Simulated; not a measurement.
# LiTaO₃ splits light in two

LiTaO₃ in the trigonal space group R3c, with a = 5.154 Å and c = 13.783 Å. The response was computed with r²SCAN, for independent particles, on a mesh of 6 × 6 × 6 k-points with the bands interpolated in between.

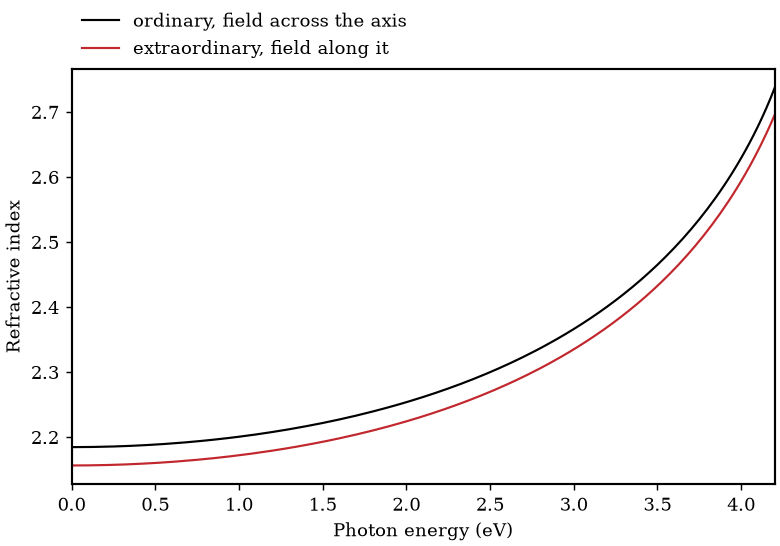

| photon energy (eV) | ordinary | extraordinary | difference |
| --- | --- | --- | --- |
| 0 | 2.185 | 2.156 | −0.029 |
| 1 | 2.201 | 2.172 | −0.029 |
| 2 | 2.254 | 2.224 | −0.030 |
| 3 | 2.366 | 2.335 | −0.031 |
| 4 | 2.629 | 2.594 | −0.035 |

In this calculation the crystal is optically negative below the gap: light polarised along the optic axis sees the lower index, and the difference far below the gap is −0.029. At 4.2 eV, just below the smallest vertical gap of 4.37 eV, it is −0.042. The run leaves out local fields, which act differently on the two directions, so the difference may come out otherwise with them.

Excitons, which would raise the index near the gap, are left out. r²SCAN as a rule gives too small a gap, and with it too large a refractive index. Spin–orbit coupling, sizeable for Ta, isn't included.

Cost of the run (SCF, optical response and bands, r2SCAN, LiTaO3, 10 atoms, k-mesh 5×5×5, cutoff 500 eV, dense mesh 6×6×6): 80 s of wall time on 4 threads of Arm Neoverse V1, shared host.
